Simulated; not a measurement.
## B$_{3}$N$_{3}$O: geometry relaxation (part 1 of 3)

The run: geometry relaxation of B$_{3}$N$_{3}$O (slab, 7 atoms in the cell). Method and program: DFT PBE+D3(BJ), scalar-relativistic, plane waves, PAW, spin-polarised.

The structure derives from a Materials Project entry. The input holds or restrains some coordinates. Forces given for the steps count only the free coordinates. It belongs to a series of runs on one base structure; here: O put at a bridge B-N site.

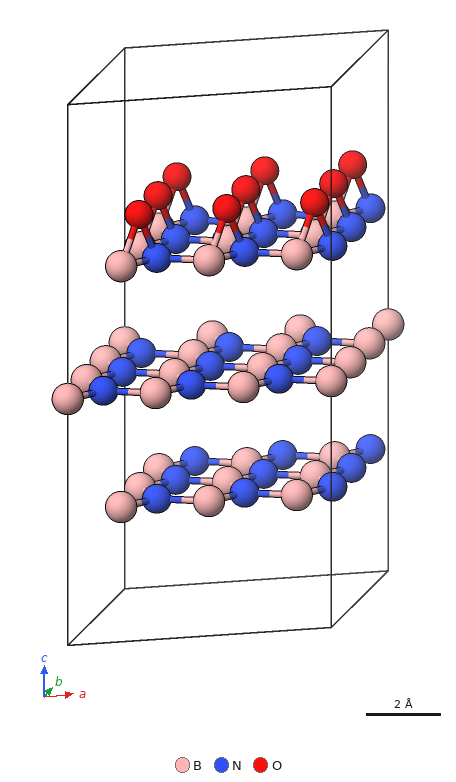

*The starting structure (ball-and-stick view of the 3 × 3 repeat of the cell, with the vacuum cut short, seen slightly off an axis). An atom can appear more than once, as a periodic image.*

Near neighbours in the periodic cell (some may lie outside the picture): B has 3 N at 1.45 Å; N has 3 B at 1.45 Å; B has 3 N at 1.45 Å and 1 O at 1.51 Å; N has 3 B at 1.45 Å and 1 O at 1.51 Å; O has 1 B at 1.51 Å and 1 N at 1.51 Å.

The input:
```yaml
crystal:
  lattice:
    - [2.5051851808, 0.0, 0.0]
    - [1.2500915904, 2.17099604, 0.0]
    - [0.0, 0.0, 25.6789643053]
  atoms:
    - { symbol: B, position: [0.4998931263, 0.4998931263, 0.3310102346] }
    - { symbol: "N", position: [0.8334068837, 0.8334068837, 0.3310102346] }
    - { symbol: B, position: [0.9998931263, 0.9998931263, 0.4610576195] }
    - { symbol: "N", position: [0.3334068837, 0.3334068837, 0.4610576195] }
    - { symbol: B, position: [0.4998931263, 0.4998931263, 0.5911050043] }
    - { symbol: "N", position: [0.8334068837, 0.8334068837, 0.5911050043] }
    - { symbol: O, position: [0.666650005, 0.666650005, 0.6425089466], spin: 2.0 }
basis:
  ecutwfc: 420
kpoints:
  mp_grid: { grid: [12, 12, 1] }
hamiltonian:
  xc: pbe
  dispersion: d3bj
scf:
  occupations: { method: gaussian, width: 0.05 }
output:
  forces: true
  eigenvalues: true
  populations: true
  write_density: true
  write_potential: true
  elf: true
  volumetric_format: npy
magnetization:
  spin_polarized: true
relax:
  adjacent_minimum: "off"
  f_tol: 0.03
  max_steps: 70
  constraints: [{ sites: [0, 1] }]
efield:
  axis: 3
  dipole_correction: true
  ramp_width: 0.04
```

Hardware: 1 thread of Arm Neoverse V2, 24 GiB of memory available, shared host.

Launch command:
```bash
dft run input.yaml --threads 1 --pin off --max-ram 2560MiB --backend cpu --events-out ev --progress --plain --runs-dir out
```

Output:
```
Engine: dft, aarch64-unknown-linux-gnu
Pseudopotentials: kind: paw
Pseudopotential: B, paw, valence charge 3, recommended cutoff 420 eV (normal), B.paw
Pseudopotential: N, paw, valence charge 5, recommended cutoff 420 eV (normal), N.paw
Pseudopotential: O, paw, valence charge 6, recommended cutoff 420 eV (normal), O.paw
Functional definition: PBE
  parameter kappa = 0.804
  parameter beta = 0.06672455060314922
  exchange = pbe_x(kappa = kappa, mu = beta*pi^2/3)
  correlation = pbe_c(beta = beta)
Crystal: 7 atoms, lattice volume = 139.661 Å³
Basis set: ecut = 420 eV, 2719 PW (Γ), exchange–correlation on 36×36×360 points (8 copies of the dense FFT grid, shifted against one another)
Bands: 23, of which v1, the nominal top of the filled ones, is band 15 counted from 1 (14 counted from 0)
Symmetry: 2 space group operations
k-points: 43 of 144 (time reversal used)
Non-local potential: B, projectors of the file, l = 0: 2, l = 1: 2, l = 2: 1
Non-local potential: N, projectors of the file, l = 0: 2, l = 1: 2, l = 2: 1
Non-local potential: O, projectors of the file, l = 0: 2, l = 1: 2, l = 2: 1
PAW form: soft (Blöchl's): semilocal exchange-correlation on the pseudo side does not see the compensation charge
PAW one-centre angular grid: B, 110 points (default); XC on 64 Gauss nodes
PAW one-centre angular grid: N, 110 points (default); XC on 64 Gauss nodes
PAW one-centre angular grid: O, 110 points (default); XC on 64 Gauss nodes
Starting moments: Σ|m| = 2 μB on 1 of 7 sites
Initial wavefunctions: pseudopotential atomic-orbital guess
Functional: x = pbe(κ = 0.804, μ = 0.2195149727645171), c = pbe(β = 0.06672455060314922)
SCF iter   1: F=—  HF=-2194.623462 eV  |F-HF|=—  |Δ(HF+E_count)|=         —  Δρ=7.81e-2 (↑6.32e-2 ↓7.81e-2)  dr2=1.42e1  dr2_m=2.75e0  M=0.000 μB ∫|m|=0.444 μB  β_m=0.30  ethr=3.10e-3  p=-0.000 e·Å  D=-2.37e-6 V/Å  ΔV_dip=0.00 eV  dr2_dipole=1.56e-1  V_vac-E_F(+/−)=7.68/7.68 eV  ⟨swp⟩=8.9  Hψ=12633  notcnv=0  defer=19
efield: sawtooth ramp at fractional position 0.9668 (placed from the atoms, in the widest stretch of the axis that holds none; the zero of the levels goes with the place), width 0.0400; the density the first Hamiltonian is built on has a dipole p = -0.000 e·Å; the dipole correction subtracts the counter field D = -2.37e-6 V/Å, which shifts the + side's vacuum level by +0.00 eV against the − side's; the planar-averaged density in the ramp window peaks in size at 2.3e-6 e/Å³
preconditioner: auto → none  [insulator: Δε(μ)=0.582 eV  Ē_g=17.509 eV  σ=0.050 eV  W_gap=1.00  n_scr=16 (ndim 8)  ℏωp=17.2 eV  f_vac=0.554  D(μ)=0.00/eV (n_scr^D=0)  ε∞_Penn≈2.0]
SCF iter   2: F=—  HF=-2191.301159 eV  |F-HF|=—  |Δ(HF+E_count)|=    3.32e0  Δρ=4.44e-2 (↑4.44e-2 ↓3.20e-2)  dr2=6.31e0  dr2_m=1.04e0  M=0.229 μB ∫|m|=0.519 μB  β_m=0.30  ethr=3.10e-3  p=-0.147 e·Å  D=-1.91e-1 V/Å  ΔV_dip=4.90 eV  dr2_dipole=1.42e0  V_vac-E_F(+/−)=8.14/3.25 eV  ⟨swp⟩=3.8  Hψ=5244  notcnv=0  defer=248  κ⁻¹=1.0e0(r=1)
SCF iter   3: F=—  HF=-2192.704311 eV  |F-HF|=—  |Δ(HF+E_count)|=    1.40e0  Δρ=5.13e-2 (↑2.91e-2 ↓5.13e-2)  dr2=6.24e1  dr2_m=6.00e-1  M=0.511 μB ∫|m|=0.561 μB  β_m=0.30  ethr=3.10e-3  p=0.165 e·Å  D=2.13e-1 V/Å  ΔV_dip=-5.48 eV  dr2_dipole=3.04e1  V_vac-E_F(+/−)=3.61/9.09 eV  ⟨swp⟩=4.4  Hψ=4988  notcnv=0  defer=221  κ⁻¹=6.3e-2(r=2)
SCF iter   4: F=—  HF=-2191.218574 eV  |F-HF|=—  |Δ(HF+E_count)|=    1.49e0  Δρ=3.38e-2 (↑2.15e-2 ↓3.38e-2)  dr2=2.23e0  dr2_m=5.78e-1  M=0.000 μB ∫|m|=0.227 μB  β_m=0.30  ethr=3.10e-3  p=-0.129 e·Å  D=-1.67e-1 V/Å  ΔV_dip=4.30 eV  dr2_dipole=5.04e-2  V_vac-E_F(+/−)=6.63/2.33 eV  ⟨swp⟩=4.0  Hψ=4268  notcnv=0  defer=246  κ⁻¹=9.6e-3(r=3)
SCF iter   5: F=—  HF=-2190.947698 eV  |F-HF|=—  |Δ(HF+E_count)|=   2.71e-1  Δρ=2.03e-2 (↑1.83e-2 ↓2.03e-2)  dr2=3.67e-1  dr2_m=3.15e-1  M=0.000 μB ∫|m|=0.180 μB  β_m=0.30  ethr=3.10e-3  p=-0.144 e·Å  D=-1.87e-1 V/Å  ΔV_dip=4.80 eV  dr2_dipole=2.07e-3  V_vac-E_F(+/−)=6.89/2.09 eV  ⟨swp⟩=2.8  Hψ=3355  notcnv=0  defer=257  κ⁻¹=7.0e-4(r=4)
SCF iter   6: F=—  HF=-2190.931643 eV  |F-HF|=—  |Δ(HF+E_count)|=   1.61e-2  Δρ=1.33e-2 (↑1.33e-2 ↓1.20e-2)  dr2=4.94e-2  dr2_m=1.74e-1  M=0.000 μB ∫|m|=0.143 μB  β_m=0.30  ethr=1.22e-3  p=-0.151 e·Å  D=-1.96e-1 V/Å  ΔV_dip=5.02 eV  dr2_dipole=1.12e-5  V_vac-E_F(+/−)=6.95/1.93 eV  ⟨swp⟩=3.9  Hψ=4169  notcnv=0  defer=245  κ⁻¹=2.3e-4(r=5)
SCF iter   7: F=—  HF=-2190.959629 eV  |F-HF|=—  |Δ(HF+E_count)|=   2.80e-2  Δρ=9.16e-3 (↑9.16e-3 ↓8.71e-3)  dr2=7.10e-3  dr2_m=9.75e-2  M=0.000 μB ∫|m|=0.114 μB  β_m=0.30  ethr=1.65e-4  p=-0.154 e·Å  D=-2.00e-1 V/Å  ΔV_dip=5.14 eV  dr2_dipole=2.12e-6  V_vac-E_F(+/−)=6.94/1.80 eV  ⟨swp⟩=3.3  Hψ=4127  notcnv=0  defer=241  κ⁻¹=3.5e-5(r=6)
SCF iter   8: F=—  HF=-2190.978281 eV  |F-HF|=—  |Δ(HF+E_count)|=   1.87e-2  Δρ=6.60e-3 (↑6.60e-3 ↓6.60e-3)  dr2=1.05e-3  dr2_m=5.53e-2  M=0.000 μB ∫|m|=0.091 μB  β_m=0.30  ethr=2.37e-5  p=-0.155 e·Å  D=-2.01e-1 V/Å  ΔV_dip=5.17 eV  dr2_dipole=4.37e-6  V_vac-E_F(+/−)=6.95/1.78 eV  ⟨swp⟩=2.7  Hψ=3266  notcnv=0  defer=239
Mixer restart at iter 8: flushing history
spin-set hold released at iteration 8 (site moments contracting): the magnetisation degrees of freedom join the quasi-Newton model from the next iteration; the mixer history was flushed
SCF iter   9: F=—  HF=-2190.988697 eV  |F-HF|=—  |Δ(HF+E_count)|=   1.04e-2  Δρ=5.12e-3 (↑5.12e-3 ↓4.88e-3)  dr2=4.83e-4  dr2_m=3.18e-2  M=0.000 μB ∫|m|=0.072 μB  β_m=0.30  ethr=3.49e-6  p=-0.156 e·Å  D=-2.02e-1 V/Å  ΔV_dip=5.20 eV  dr2_dipole=1.17e-5  V_vac-E_F(+/−)=7.00/1.81 eV  ⟨swp⟩=2.0  Hψ=3106  notcnv=0  defer=239  κ⁻¹=1.0e0(r=1)
density mixer auto → broyden: gapped, with few screened modes (density of states about μ 0.22 of a free-electron gas's, 16 screened modes)
SCF iter  10: F=—  HF=-2191.003250 eV  |F-HF|=—  |Δ(HF+E_count)|=   1.46e-2  Δρ=1.45e-3 (↑4.47e-4 ↓1.45e-3)  dr2=3.69e-3  dr2_m=1.10e-3  M=0.000 μB ∫|m|=0.021 μB  β_m=0.30  ethr=1.61e-6  p=-0.152 e·Å  D=-1.97e-1 V/Å  ΔV_dip=5.05 eV  dr2_dipole=3.83e-4  V_vac-E_F(+/−)=6.99/1.94 eV  ⟨swp⟩=3.4  Hψ=4319  notcnv=0  defer=239  κ⁻¹=6.3e-2(r=2)
SCF iter  11: F=—  HF=-2191.003081 eV  |F-HF|=—  |Δ(HF+E_count)|=   1.69e-4  Δρ=5.69e-4 (↑5.59e-4 ↓5.69e-4)  dr2=4.41e-5  dr2_m=3.95e-4  M=-0.000 μB ∫|m|=0.013 μB  β_m=0.30  ethr=1.61e-6  p=-0.156 e·Å  D=-2.02e-1 V/Å  ΔV_dip=5.18 eV  dr2_dipole=9.22e-7  V_vac-E_F(+/−)=7.06/1.89 eV  ⟨swp⟩=2.5  Hψ=3578  notcnv=0  defer=235  κ⁻¹=1.6e-3(r=3)
SCF iter  12: F=—  HF=-2191.003349 eV  |F-HF|=—  |Δ(HF+E_count)|=   2.67e-4  Δρ=3.27e-4 (↑3.04e-4 ↓3.27e-4)  dr2=6.29e-6  dr2_m=1.25e-4  M=0.000 μB ∫|m|=0.007 μB  β_m=0.30  ethr=7.50e-8  p=-0.155 e·Å  D=-2.01e-1 V/Å  ΔV_dip=5.17 eV  dr2_dipole=1.83e-7  V_vac-E_F(+/−)=7.05/1.88 eV  ⟨swp⟩=26.4  Hψ=27050  notcnv=0  κ⁻¹=7.4e-4(r=4)
SCF iter  13: F=—  HF=-2191.003475 eV  |F-HF|=—  |Δ(HF+E_count)|=   1.27e-4  Δρ=6.61e-5 (↑6.61e-5 ↓5.11e-5)  dr2=3.00e-6  dr2_m=3.66e-6  M=0.000 μB ∫|m|=0.001 μB  β_m=0.30  ethr=2.10e-8  p=-0.156 e·Å  D=-2.02e-1 V/Å  ΔV_dip=5.18 eV  dr2_dipole=1.47e-8  V_vac-E_F(+/−)=7.06/1.88 eV  ⟨swp⟩=17.7  Hψ=21900  notcnv=0  κ⁻¹=3.5e-5(r=5)
SCF iter  14: F=—  HF=-2191.003477 eV  |F-HF|=—  |Δ(HF+E_count)|=   1.89e-6  Δρ=2.27e-5 (↑2.27e-5 ↓2.27e-5)  dr2=1.98e-7  dr2_m=6.05e-7  M=0.000 μB ∫|m|=0.001 μB  β_m=0.30  ethr=1.00e-8  p=-0.155 e·Å  D=-2.01e-1 V/Å  ΔV_dip=5.17 eV  dr2_dipole=3.89e-9  V_vac-E_F(+/−)=7.06/1.88 eV  ⟨swp⟩=14.1  Hψ=17209  notcnv=0  κ⁻¹=5.7e-6(r=6)
SCF iter  15: F=—  HF=-2191.003477 eV  |F-HF|=—  |Δ(HF+E_count)|=   4.83e-7  Δρ=1.19e-5 (↑1.19e-5 ↓1.17e-5)  dr2=2.21e-8  dr2_m=1.70e-7  M=0.000 μB ∫|m|=0.000 μB  β_m=0.30  ethr=6.60e-10  p=-0.156 e·Å  D=-2.01e-1 V/Å  ΔV_dip=5.17 eV  dr2_dipole=4.70e-10  V_vac-E_F(+/−)=7.06/1.88 eV  ⟨swp⟩=11.8  Hψ=15099  notcnv=0  κ⁻¹=1.2e-6(r=7)
SCF iter  16: F=—  HF=-2191.003478 eV  |F-HF|=—  |Δ(HF+E_count)|=   2.02e-7  Δρ=4.79e-6 (↑4.79e-6 ↓4.43e-6)  dr2=6.72e-9  dr2_m=2.56e-8  M=0.000 μB ∫|m|=0.000 μB  β_m=0.30  ethr=7.36e-11  p=-0.155 e·Å  D=-2.01e-1 V/Å  ΔV_dip=5.17 eV  dr2_dipole=2.86e-10  V_vac-E_F(+/−)=7.06/1.88 eV  ⟨swp⟩=11.9  Hψ=14718  notcnv=0  κ⁻¹=2.7e-7(r=8)
SCF iter  17: F=-2191.003478 eV  HF=-2191.003478 eV  |F-HF|=2.03e-9  |Δ(HF+E_count)|=   3.11e-8  Δρ=1.68e-6 (↑1.68e-6 ↓1.60e-6)  dr2=8.41e-10  dr2_m=3.11e-9  M=0.000 μB ∫|m|=0.000 μB  ethr=2.24e-11  p=-0.156 e·Å  D=-2.01e-1 V/Å  ΔV_dip=5.17 eV  dr2_dipole=4.21e-12  V_vac-E_F(+/−)=7.06/1.88 eV  ⟨swp⟩=11.5  Hψ=13795  notcnv=0
WARN: the starting moments were not kept: the SCF closed with an absolute magnetisation of 3.8e-5 μB, where they sum to 2 μB in size (1 site). That is at most 0.1 of that sum. Measured as dr2_m measures the in/out step, that magnetisation stands 5.7e-10 eV from none, at or under the dr2_threshold of 2.3e-5 eV: it is no larger than a step whose dr2_m would equal this threshold. The system may hold no moment; this SCF shows only that its start led to no more than that. To try another start: raise the starting moments (crystal.atoms[].spin, magnetization.per_species, magnetization.initial_magnetization, or on a non-collinear deck that types none of these the spinor_matrix: blocks that start its atoms; where the total moment is fixed, keep their sum and leave initial_magnetization as it is; typed ones take the place of any that the run laid by itself, positive ones on a crystal's lanthanoids without a Hubbard term where scf.initial_density.shell_occupations: [] is typed) or, if the notice of its spin-set hold's release reads "site moments contracting" or "site moments show no strong build", lengthen the hold (scf.mixing.spin_hold: { on: { confirm: 4 } }). Each may lead to a state that holds a moment. A second SCF, from the converged charge density, with the starting moments and any scf.initial_density.shell_occupations laid on it anew, would have followed, and was not run: the deck does not ask for one (magnetization.retry_lost_moments is false, the default). To let it run, set magnetization.retry_lost_moments: true and run the deck again, where that key's refused combinations let it; where memory then withholds it, that run's warning says so.
SCF 1 converged in 17 iterations: F = -2191.003478 eV  dr2 = 8.41e-10
  greatest PAW one-centre occupation: 0.889 electrons in one spin orbital (limit 2), on the O atom at site 6 (counted from 0), in its partial waves of l = 0
relax step   1: F+E_penalty+E_count = -2191.00347766 eV  Δ(F+E_penalty+E_count) = +0.000e0 eV  max|allowed force component| = 3.313e0 eV/Å  Δτ_max = 0.0000 Å  (17 SCF iters, dr2 threshold 2.25e-5 eV, accepted)
Initial density: handed on by an earlier stage of this run
Starting moments: Σ|m| = 2 μB on 1 of 7 sites; this step starts from the density that it was given
Initial wavefunctions: those handed on with the density
iter 1 solved again at ethr=1.99e-3 eV; its pass at ethr=3.10e-3 eV (dr2=5.97e-1 eV) is discarded
```

The PBE+D3(BJ) relaxation behind this (7 atoms in its input) needed 9.3 min of wall time on one thread of Arm Neoverse V2. The machine was shared with other jobs. The program was a development build.
